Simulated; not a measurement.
# Structure of LiInF₄

LiInF₄ in the orthorhombic space group Pbcn; a = 4.757 Å, b = 11.769 Å and c = 5.001 Å. This is the relaxed structure, by PBEsol.

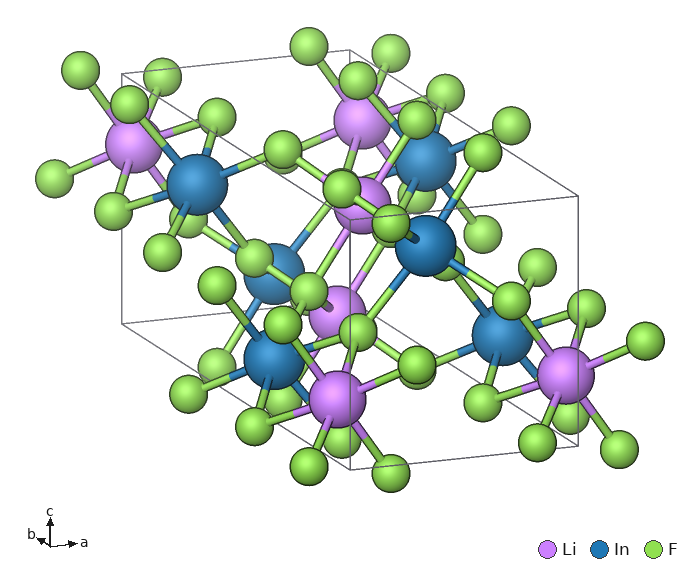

Thin lines mark the conventional cell. Atoms beyond the cell are drawn where they complete the neighbours of those inside.

Each Li has six F neighbours, four at 1.95 Å and two at 2.11 Å, at the corners of a distorted octahedron. Each In has six F neighbours, 2.03–2.14 Å away, at the corners of a distorted octahedron. The LiF₆ octahedra share edges with one another. The InF₆ octahedra share corners with one another. Taken together, the bonds run through the whole crystal in three dimensions.

With 4 formula units in a cell of 280.0 Å³ the density is 4.69 g/cm³. Whether LiInF₄ takes this structure at room conditions isn't tested here.

Measured cost: 1.8 min on 4 threads of Intel Xeon Platinum 8375C at 2.90GHz (Ice Lake), shared host (cell relaxation, PBEsol, LiInF4, 24 atoms, k-mesh 6×3×6, cutoff 420 eV).
